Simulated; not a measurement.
# The crystal structure of ZnPd₂

ZnPd₂, orthorhombic, space group Pnma (No. 62), with a = 5.358 Å, b = 4.151 Å and c = 7.742 Å. This is the relaxed structure, by r²SCAN.

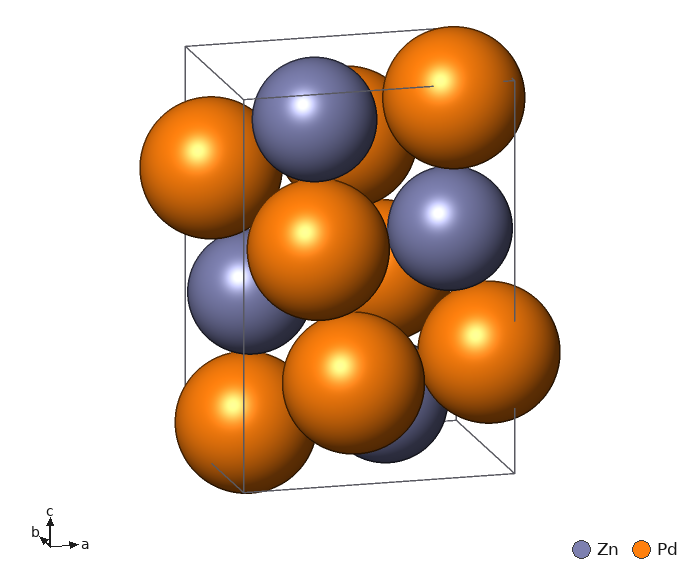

Balls are drawn so that nearest neighbours touch.

Each Zn has ten Pd neighbours, 2.57–2.89 Å away. Each Pd has eight Pd and five Zn neighbours, 2.57–3.01 Å away.

With 4 formula units in a cell of 172.2 Å³ the density is 10.73 g/cm³. Whether ZnPd₂ takes this structure at room conditions isn't tested here.

Measured cost: 2.6 min on 4 threads of Arm Neoverse V1, shared host (cell relaxation, r2SCAN, ZnPd2, 12 atoms, k-mesh 7×9×5, cutoff 500 eV).
